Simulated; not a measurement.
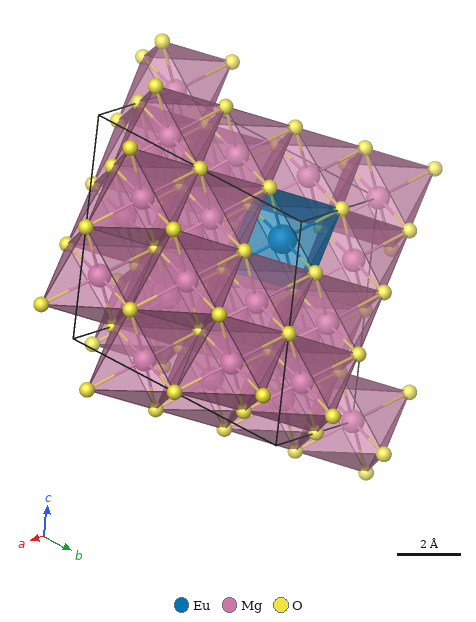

Fig. 1: The starting structure (polyhedral view of the cell of the calculation, seen slightly off an axis; polyhedra are completed across the faces of the cell). An atom can appear more than once, as a periodic image.

# Geometry relaxation, with input and output: EuMg₁₅O₁₆ (part 1 of 3)

EuMg₁₅O₁₆ (defect cell, 32 atoms in the cell), computed with DFT PBE+U, scalar-relativistic, plane waves, PAW, Ueff = 6 eV on Eu f, spin-polarised.

The structure derives from a Materials Project entry. It belongs to a series of runs on one base structure; here: Eu_Mg, charge +0, started again with the moment and shell of the trivalent ion. Figures and captions count atoms from 1; the log counts them from 0 in places.

## What the program printed
```
Eu: projections on atomic orbitals take those of the free atom [Kr 4d10] 4f7 5s2 5p6 5d0 6s2, of charge +0.00 (hamiltonian.pseudopotentials.projection_atoms); the dataset's partial waves leave at most 1.0e-3 of an orbital's norm unspanned inside its sphere
Mg: projections on atomic orbitals take those of the free atom [He] 2s2 2p6 3s2, of charge +0.00 (hamiltonian.pseudopotentials.projection_atoms); the dataset's partial waves leave at most 2.0e-8 of an orbital's norm unspanned inside its sphere
O: projections on atomic orbitals take those of the free atom [He] 2s2 2p4, of charge +0.00 (hamiltonian.pseudopotentials.projection_atoms); the dataset's partial waves leave at most 1.9e-8 of an orbital's norm unspanned inside its sphere
Engine: dft, x86_64-unknown-linux-gnu
Pseudopotentials: kind: paw
Pseudopotential: Eu, paw, valence charge 17, recommended cutoff 420 eV (normal), Eu.paw
Pseudopotential: Mg, paw, valence charge 10, recommended cutoff 420 eV (normal), Mg.paw
Pseudopotential: O, paw, valence charge 6, recommended cutoff 420 eV (normal), O.paw
Functional definition: PBE
  parameter kappa = 0.804
  parameter beta = 0.06672455060314922
  exchange = pbe_x(kappa = kappa, mu = beta*pi^2/3)
  correlation = pbe_c(beta = beta)
Crystal: 32 atoms, lattice volume = 307.841 Å³
Basis set: ecut = 420 eV, 6051 PW (Γ), exchange–correlation on 100×100×100 points (8 copies of the dense FFT grid, shifted against one another)
Bands: 167, of which v1, the nominal top of the filled ones, is band 132 counted from 1 (131 counted from 0)
Symmetry: 48 space group operations
Space group: Im-3m (ITA 229), of the structure as read, at distance tolerance 6.8e-5 Å
Magnetic group: BNS 229.140 (UNI 1642), of the structure as read, at distance tolerance 6.8e-5 Å
k-points: 2 of 8
Non-local potential: Eu, projectors of the file, l = 0: 3, l = 1: 2, l = 2: 2, l = 3: 3
Non-local potential: Mg, projectors of the file, l = 0: 3, l = 1: 2, l = 2: 1
Non-local potential: O, projectors of the file, l = 0: 2, l = 1: 2, l = 2: 1
PAW form: soft (Blöchl's): semilocal exchange-correlation on the pseudo side does not see the compensation charge
PAW one-centre angular grid: Eu, 590 points (default); XC on 64 Gauss nodes
PAW one-centre angular grid: Mg, 110 points (default); XC on 64 Gauss nodes
PAW one-centre angular grid: O, 110 points (default); XC on 64 Gauss nodes
Initial density: read from a saved state, or passed on in memory by an earlier SCF of this step, an earlier step, the calling program or the single point that the run made first
Stability of the state it starts from, as read at its close in the collinear treatment: not read negative (Ritz values of 1 − χ₀K, real part plus size of imaginary part, from 0.89 to 1.2, by its mixing steps under the symmetry group of the SCF that read it); its run was given moments
Starting moments: Σ|m| = 6 μB on 1 of 32 sites; this step starts from the density that it was given
Initial wavefunctions: pseudopotential atomic-orbital guess
Functional: x = pbe(κ = 0.804, μ = 0.2195149727645171), c = pbe(β = 0.06672455060314922)
iter 1 solved again at ethr=5.71e-6 eV; its pass at ethr=3.10e-3 eV (dr2=1.50e-2 eV) is discarded
SCF iter   1: F=—  HF=-46744.951544 eV  |F-HF|=—  |Δ(HF+E_count)|=         —  Δρ=1.60e-3 (↑1.60e-3 ↓8.19e-4)  dr2=1.63e-2  dr2_m=1.31e-3  M=7.000 μB ∫|m|=7.118 μB  β_m=0.30  ethr=5.71e-6  ⟨swp⟩=3.8  Hψ=3852  notcnv=0
preconditioner: auto → Resta (q_TF=auto, 2.658 Å⁻¹)  ε∞=3.6  [insulator: Δε(μ)=1.799 eV  Ē_g=15.568 eV  σ=0.020 eV  W_gap=1.00  n_scr=86 (ndim 8)  ℏωp=25.1 eV  f_vac=0.000  D(μ)=0.00/eV (n_scr^D=0)  ε∞_Penn≈3.6]
spin=Collinear: Resta preconditioning applied to the charge; magnetization (m = ρ↑ − ρ↓) channel mixes plain (no charge-response kernel on spin).
SCF iter   2: F=—  HF=-46744.948020 eV  |F-HF|=—  |Δ(HF+E_count)|=   3.52e-3  Δρ=6.03e-4 (↑6.03e-4 ↓3.82e-4)  dr2=3.45e-3  dr2_m=1.52e-4  M=7.000 μB ∫|m|=7.119 μB  β_m=0.38  ethr=5.71e-6  ⟨swp⟩=2.5  Hψ=1100  notcnv=0
SCF iter   3: F=—  HF=-46744.947380 eV  |F-HF|=—  |Δ(HF+E_count)|=   6.40e-4  Δρ=2.58e-4 (↑2.58e-4 ↓2.20e-4)  dr2=6.44e-4  dr2_m=1.72e-5  M=7.000 μB ∫|m|=7.120 μB  β_m=0.53  ethr=1.31e-6  ⟨swp⟩=2.2  Hψ=962  notcnv=0
SCF iter   4: F=—  HF=-46744.947284 eV  |F-HF|=—  |Δ(HF+E_count)|=   9.60e-5  Δρ=9.26e-5 (↑9.26e-5 ↓6.56e-5)  dr2=6.33e-5  dr2_m=3.03e-6  M=7.000 μB ∫|m|=7.121 μB  β_m=0.54  ethr=2.45e-7  ⟨swp⟩=2.0  Hψ=1032  notcnv=0
SCF iter   5: F=—  HF=-46744.947131 eV  |F-HF|=—  |Δ(HF+E_count)|=   1.53e-4  Δρ=3.62e-5 (↑3.62e-5 ↓3.06e-5)  dr2=9.91e-6  dr2_m=5.01e-7  M=7.000 μB ∫|m|=7.121 μB  β_m=0.77  ethr=2.41e-8  ⟨swp⟩=2.0  Hψ=861  notcnv=0
SCF iter   6: F=—  HF=-46744.947133 eV  |F-HF|=—  |Δ(HF+E_count)|=   1.93e-6  Δρ=1.47e-5 (↑1.47e-5 ↓1.44e-5)  dr2=1.93e-6  dr2_m=9.02e-9  M=7.000 μB ∫|m|=7.121 μB  β_m=0.64  ethr=3.77e-9  ⟨swp⟩=2.0  Hψ=954  notcnv=0
SCF iter   7: F=-46744.947133 eV  HF=-46744.947133 eV  |F-HF|=6.32e-9  |Δ(HF+E_count)|=   4.79e-7  Δρ=3.39e-6 (↑3.39e-6 ↓2.52e-6)  dr2=6.29e-8  dr2_m=8.25e-9  M=7.000 μB ∫|m|=7.121 μB  ethr=3.80e-11  ⟨swp⟩=9.0  Hψ=4428  notcnv=0
SCF 1 converged in 7 iterations: F = -46744.947133 eV  dr2 = 6.29e-8
  greatest PAW one-centre occupation: 1.002 electrons in one spin orbital (limit 2), on the Eu atom at site 0 (counted from 0), in its partial waves of l = 0
relax step   1: F+E_penalty+E_count = -46744.94713256 eV  Δ(F+E_penalty+E_count) = +0.000e0 eV  max|allowed force component| = 2.720e0 eV/Å  Δτ_max = 0.0000 Å  (7 SCF iters, accepted)
Initial density: handed on by an earlier stage of this run
Initial wavefunctions: those handed on with the density
iter 1 solved again at ethr=3.27e-5 eV; its pass at ethr=3.10e-3 eV (dr2=8.61e-2 eV) is discarded
SCF iter   1: F=—  HF=-46745.768827 eV  |F-HF|=—  |Δ(HF+E_count)|=         —  Δρ=2.68e-3 (↑2.30e-3 ↓2.68e-3)  dr2=8.78e-2  dr2_m=7.34e-4  M=7.000 μB ∫|m|=7.132 μB  β_m=0.30  ethr=3.27e-5  ⟨swp⟩=2.0  Hψ=2069  notcnv=0  defer=112
preconditioner: auto → Resta (q_TF=auto, 2.658 Å⁻¹)  ε∞=3.6  [insulator: Δε(μ)=2.521 eV  Ē_g=15.639 eV  σ=0.020 eV  W_gap=1.00  n_scr=86 (ndim 8)  ℏωp=25.1 eV  f_vac=0.000  D(μ)=0.00/eV (n_scr^D=0)  ε∞_Penn≈3.6]
spin=Collinear: Resta preconditioning applied to the charge; magnetization (m = ρ↑ − ρ↓) channel mixes plain (no charge-response kernel on spin).
SCF iter   2: F=—  HF=-46745.756394 eV  |F-HF|=—  |Δ(HF+E_count)|=   1.24e-2  Δρ=1.84e-3 (↑1.74e-3 ↓1.84e-3)  dr2=4.06e-2  dr2_m=8.57e-4  M=7.000 μB ∫|m|=7.135 μB  β_m=0.60  ethr=3.27e-5  ⟨swp⟩=3.0  Hψ=735  notcnv=0  defer=112
SCF iter   3: F=—  HF=-46745.747153 eV  |F-HF|=—  |Δ(HF+E_count)|=   9.24e-3  Δρ=6.08e-4 (↑6.08e-4 ↓4.27e-4)  dr2=3.31e-3  dr2_m=1.37e-4  M=7.000 μB ∫|m|=7.137 μB  β_m=0.52  ethr=1.54e-5  ⟨swp⟩=3.0  Hψ=968  notcnv=0  defer=112
SCF iter   4: F=—  HF=-46745.746062 eV  |F-HF|=—  |Δ(HF+E_count)|=   1.09e-3  Δρ=1.34e-4 (↑1.34e-4 ↓1.10e-4)  dr2=8.76e-5  dr2_m=4.21e-6  M=7.000 μB ∫|m|=7.139 μB  β_m=0.62  ethr=1.26e-6  ⟨swp⟩=2.2  Hψ=900  notcnv=0  defer=112
SCF iter   5: F=-46745.746076 eV  HF=-46745.746080 eV  |F-HF|=4.54e-6  |Δ(HF+E_count)|=   1.79e-5  Δρ=4.62e-5 (↑4.62e-5 ↓4.22e-5)  dr2=1.41e-5  dr2_m=3.28e-7  M=7.000 μB ∫|m|=7.139 μB  ethr=3.33e-8  ⟨swp⟩=17.5  Hψ=6699  notcnv=0
SCF 2 converged in 5 iterations: F = -46745.746076 eV  dr2 = 1.41e-5
  greatest PAW one-centre occupation: 1.001 electrons in one spin orbital (limit 2), on the Eu atom at site 0 (counted from 0), in its partial waves of l = 0
relax step   2: F+E_penalty+E_count = -46745.74607560 eV  Δ(F+E_penalty+E_count) = -7.989e-1 eV  max|allowed force component| = 2.545e-1 eV/Å  Δτ_max = 0.0887 Å  (5 SCF iters, dr2 threshold 1.00e-4 eV, accepted)
SCF iter   1: F=—  HF=-46745.758281 eV  |F-HF|=—  |Δ(HF+E_count)|=         —  Δρ=4.16e-4 (↑4.06e-4 ↓4.16e-4)  dr2=2.13e-3  dr2_m=1.08e-5  M=7.000 μB ∫|m|=7.140 μB  β_m=0.30  ethr=5.28e-6  ⟨swp⟩=3.2  Hψ=1149  notcnv=0  defer=112
preconditioner: auto → Resta (q_TF=auto, 2.658 Å⁻¹)  ε∞=3.6  [insulator: Δε(μ)=2.880 eV  Ē_g=15.644 eV  σ=0.020 eV  W_gap=1.00  n_scr=86 (ndim 8)  ℏωp=25.1 eV  f_vac=0.000  D(μ)=0.00/eV (n_scr^D=0)  ε∞_Penn≈3.6]
spin=Collinear: Resta preconditioning applied to the charge; magnetization (m = ρ↑ − ρ↓) channel mixes plain (no charge-response kernel on spin).
SCF iter   2: F=—  HF=-46745.757876 eV  |F-HF|=—  |Δ(HF+E_count)|=   4.05e-4  Δρ=2.91e-4 (↑2.91e-4 ↓2.90e-4)  dr2=1.05e-3  dr2_m=9.46e-6  M=7.000 μB ∫|m|=7.140 μB  β_m=0.63  ethr=8.10e-7  ⟨swp⟩=1.0  Hψ=772  notcnv=0  defer=112
SCF iter   3: F=—  HF=-46745.757655 eV  |F-HF|=—  |Δ(HF+E_count)|=   2.21e-4  Δρ=8.15e-5 (↑8.15e-5 ↓5.49e-5)  dr2=4.71e-5  dr2_m=2.43e-6  M=7.000 μB ∫|m|=7.141 μB  β_m=0.55  ethr=4.01e-7  ⟨swp⟩=2.5  Hψ=1011  notcnv=0  defer=112
iter 4 did not close the SCF: its close was put off until two iterations running show no level that it waits for move by more than its bar (scf_convergence_deferred on its scf_iter line)
SCF iter   4: F=-46745.757643 eV  HF=-46745.757643 eV  |F-HF|=1.67e-7  |Δ(HF+E_count)|=   1.20e-5  Δρ=1.98e-5 (↑1.98e-5 ↓1.81e-5)  dr2=2.36e-6  dr2_m=3.06e-8  M=7.000 μB ∫|m|=7.141 μB  β_m=0.62  ethr=1.54e-9  ⟨swp⟩=14.0  Hψ=5342  notcnv=0
SCF iter   5: F=-46745.757643 eV  HF=-46745.757643 eV  |F-HF|=1.20e-7  |Δ(HF+E_count)|=   4.52e-7  Δρ=1.04e-5 (↑1.04e-5 ↓8.64e-6)  dr2=4.83e-7  dr2_m=2.85e-8  M=7.000 μB ∫|m|=7.141 μB  ethr=8.96e-10  ⟨swp⟩=8.5  Hψ=4374  notcnv=0
SCF 3 converged in 5 iterations: F = -46745.757643 eV  dr2 = 4.83e-7
relax step   3: F+E_penalty+E_count = -46745.75764323 eV  Δ(F+E_penalty+E_count) = -1.157e-2 eV  max|allowed force component| = 3.450e-2 eV/Å  Δτ_max = 0.0096 Å  (5 SCF iters, dr2 threshold 4.05e-6 eV, accepted)
SCF iter   1: F=—  HF=-46745.758930 eV  |F-HF|=—  |Δ(HF+E_count)|=         —  Δρ=2.43e-4 (↑2.43e-4 ↓2.40e-4)  dr2=4.37e-4  dr2_m=1.47e-6  M=7.000 μB ∫|m|=7.141 μB  β_m=0.30  ethr=1.42e-6  ⟨swp⟩=2.2  Hψ=1110  notcnv=0  defer=112
preconditioner: auto → Resta (q_TF=auto, 2.658 Å⁻¹)  ε∞=3.6  [insulator: Δε(μ)=2.907 eV  Ē_g=15.643 eV  σ=0.020 eV  W_gap=1.00  n_scr=86 (ndim 8)  ℏωp=25.1 eV  f_vac=0.000  D(μ)=0.00/eV (n_scr^D=0)  ε∞_Penn≈3.6]
spin=Collinear: Resta preconditioning applied to the charge; magnetization (m = ρ↑ − ρ↓) channel mixes plain (no charge-response kernel on spin).
SCF iter   2: F=—  HF=-46745.758892 eV  |F-HF|=—  |Δ(HF+E_count)|=   3.82e-5  Δρ=1.70e-4 (↑1.70e-4 ↓1.69e-4)  dr2=2.16e-4  dr2_m=5.58e-7  M=7.000 μB ∫|m|=7.141 μB  β_m=0.63  ethr=1.66e-7  ⟨swp⟩=1.0  Hψ=772  notcnv=0  defer=112
SCF iter   3: F=—  HF=-46745.758871 eV  |F-HF|=—  |Δ(HF+E_count)|=   2.03e-5  Δρ=3.20e-5 (↑3.20e-5 ↓3.08e-5)  dr2=9.46e-6  dr2_m=4.02e-8  M=7.000 μB ∫|m|=7.141 μB  β_m=0.58  ethr=8.23e-8  ⟨swp⟩=2.0  Hψ=1003  notcnv=0  defer=112
SCF iter   4: F=—  HF=-46745.758716 eV  |F-HF|=—  |Δ(HF+E_count)|=   1.55e-4  Δρ=9.62e-6 (↑9.62e-6 ↓8.57e-6)  dr2=3.19e-7  dr2_m=1.23e-8  M=7.000 μB ∫|m|=7.141 μB  β_m=0.76  ethr=3.60e-9  ⟨swp⟩=2.0  Hψ=814  notcnv=0  defer=112
SCF iter   5: F=—  HF=-46745.758717 eV  |F-HF|=—  |Δ(HF+E_count)|=   2.77e-7  Δρ=5.22e-6 (↑5.22e-6 ↓2.89e-6)  dr2=1.31e-7  dr2_m=1.22e-8  M=7.000 μB ∫|m|=7.141 μB  β_m=0.64  ethr=3.80e-11  ⟨swp⟩=13.8  Hψ=4523  notcnv=0
SCF iter   6: F=-46745.758717 eV  HF=-46745.758717 eV  |F-HF|=2.79e-9  |Δ(HF+E_count)|=   3.54e-8  Δρ=8.79e-7 (↑8.79e-7 ↓7.45e-7)  dr2=7.33e-9  dr2_m=1.17e-10  M=7.000 μB ∫|m|=7.141 μB  ethr=3.80e-11  ⟨swp⟩=8.0  Hψ=3535  notcnv=0
SCF 4 converged in 6 iterations: F = -46745.758717 eV  dr2 = 7.33e-9
relax step   4: F+E_penalty+E_count = -46745.75871673 eV  Δ(F+E_penalty+E_count) = -1.074e-3 eV  max|allowed force component| = 6.725e-4 eV/Å  Δτ_max = 0.0030 Å  (6 SCF iters, accepted)
```

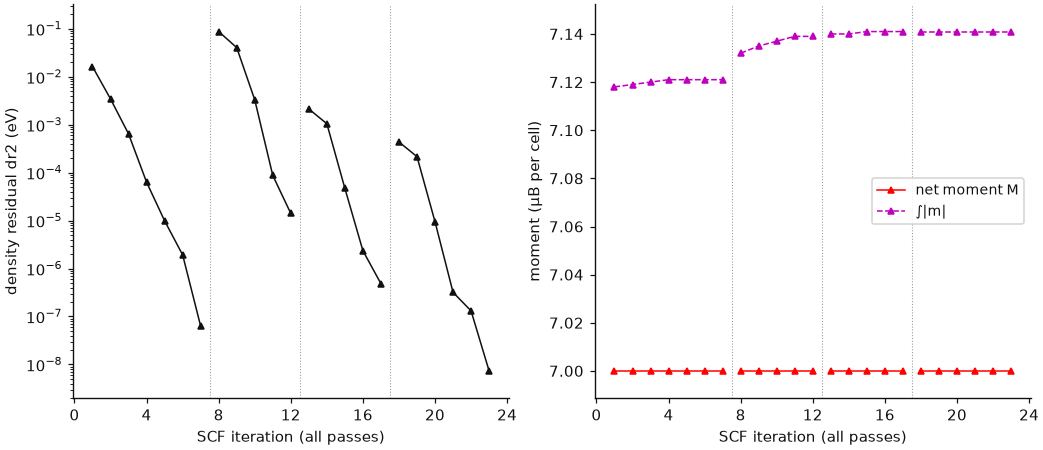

Fig. 2: Convergence of the self-consistent field: density residual dr2 and magnetic moment against the SCF iteration. The dotted lines part the SCF passes of the relaxation: geometry steps, rejected trials and re-solves on a re-selected basis. The passes take 7, 5, 5 and 6 iterations. The net moment stays at 7.0 μB per cell.

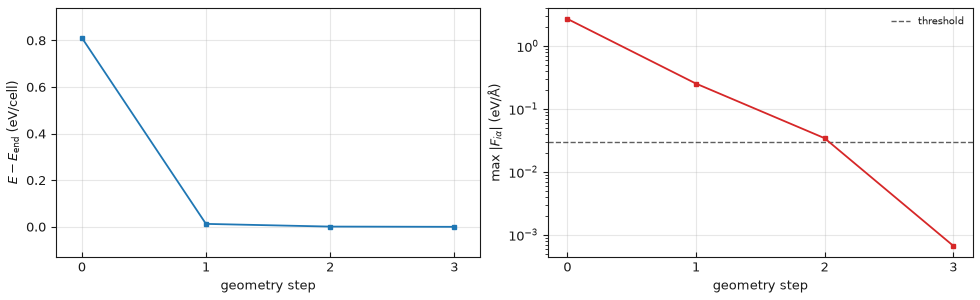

Fig. 3: Progress of the relaxation, step by step (the first geometry is step 0 here and step 1 in the log).

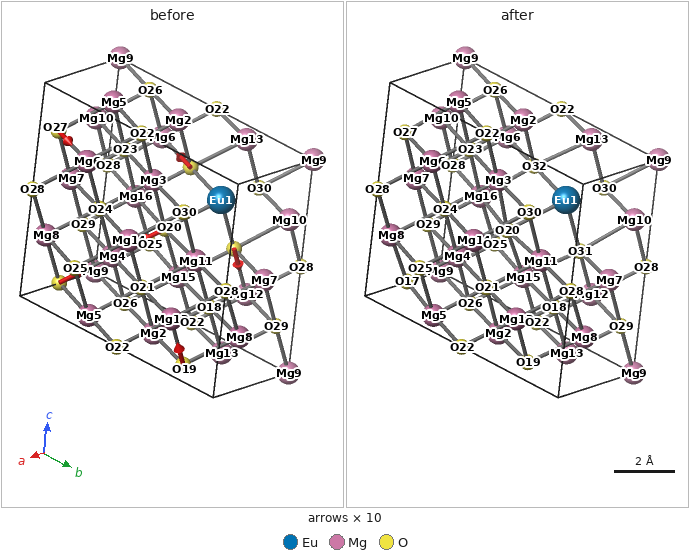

Fig. 4: Before (left) and after (right) the relaxation, at one scale (ball-and-stick view of the cell of the calculation, seen slightly off an axis). The red arrows give the displacements, magnified 10 times. The largest moves, 0.10 Å, are those of O17, O19, O20, O27, O31 and O32. Mg and Eu stay in place. The cell doesn't change. Among the contacts that change: Eu1–O17 2.199 → 2.299 Å, Mg12–O19 2.054 → 1.954 Å, Mg10–O17 2.165 → 2.169 Å. Among the angles that change: O20–Mg11–O27 91.8° → 97.1°, Mg2–O32–Mg14 178.2° → 172.9°, O20–Mg11–O21 88.0° → 85.4°. The energy falls by 0.812 eV per cell of the calculation in 3 geometry steps. Largest force component: 2.7 eV/Å at the start, 0.00067 eV/Å at the end. (Atoms are counted from 1 in the order of the input.)

```
SCF converged after 6 iterations
Magnetization: 7.0000 μB (135.0000 up, 128.0000 down)
Absolute magnetization: 7.1411 μB (∫|ρ↑−ρ↓|, with the PAW one-centre terms)
Spin contamination: 0.0081 ħ² per cell (⟨S²⟩ above its minimum at these occupations)
Per-site moments (μB) at R_I (Å): [(6.585097751727642, 0.9484735822675794), (0.0007075178242014695, 0.8616090511677732), (0.0007075178242018069, 0.8616090511677736), (-0.00013313664387278916, 0.8061321542561705), (0.0007075178242013283, 0.8616090511677732), (-0.00013313664387283955, 0.80613215425617), (0.0007075178242015315, 0.8616090511677732), (0.0007075178242015626, 0.8616090511677736), (0.0007075178242013832, 0.8616090511677736), (0.0007075178242024157, 0.8616090511677736), (0.0007075178242010887, 0.8616090511677732), (-0.00013313664387246547, 0.80613215425617), (0.000707517824201143, 0.8616090511677736), (0.0007075178242015051, 0.8616090511677736), (0.0007075178242017243, 0.8616090511677736), (0.0007075178242009868, 0.8616090511677734), (-0.010090512133490458, 0.8061321542561705), (0.0012645780725681042, 0.877588797341692), (-0.010090512133490487, 0.80613215425617), (-0.01009051213349036, 0.8061321542561705), (-0.0004594093799463377, 0.8616090511677734), (-0.0004594093799464862, 0.8616090511677732), (0.0012645780725677527, 0.877588797341692), (-0.0004594093799461616, 0.8616090511677736), (0.0012645780725680882, 0.877588797341692), (-0.00045940937994629814, 0.8616090511677732), (-0.01009051213349037, 0.8061321542561705), (-0.00045940937994634986, 0.8616090511677732), (-0.0004594093799464247, 0.8616090511677732), (0.0012645780725680435, 0.877588797341692), (-0.010090512133490442, 0.80613215425617), (-0.010090512133490189, 0.80613215425617)]
Free energy (F): -46745.758717 eV
Harris-Foulkes:  -46745.758717 eV  (|F-HF|=2.79e-9)
Internal energy: -46745.758717 eV  (E = F + TS)
E sigma→0 (E₀):  -46745.758717 eV
Fermi energy:    12.930243 eV
--- Per-component energies (eV) ---
  E_band       = -4245.236384
  E_kinetic    = 4381.548579
  E_local      = -25774.224546  (includes V_loc(G=0)·N_el)
  E_nonlocal   = 2666.346997
  E_hartree    = 9015.531827
  E_xc         = -1836.511517
  E_vxc        = -2329.284410  (∫ρ·V_xc dr)
  E_hubbard    = 0.255344  (on-site DFT+U / exact-exchange correction)
  E_vhub       = -20.520863  (the Hubbard potential's part of the band-sum identity)
  E_paw        = -13299.679651  (= ΣΔE_a)
  E_vpaw       = -1200.206243  (= ΣTr[D̂ρ^β])
  E_aug_tail   = 0.039854  (compensation charges beyond the density's cutoff)
  E_ewald      = -21899.065604
  E_smearing   = -0.000000  (= −TS)
  E_closure    = -0.000000  (closes the sum)
  Σ components = -46745.758717   (vs F -46745.758717, Δ=0.00e0)
```

Timing: the PBE+U relaxation behind this (32 atoms in its input) took 32 s of wall time on 8 threads of Intel Xeon at 2.5 GHz (Skylake/Cascade Lake), with a peak memory of 1.3 GiB. The command was `dft run input.yaml --threads 8 --pin off --max-ram 16384MiB --backend cpu --events-out ev --progress --plain --runs-dir out`. The host was shared, and the program was a development build.
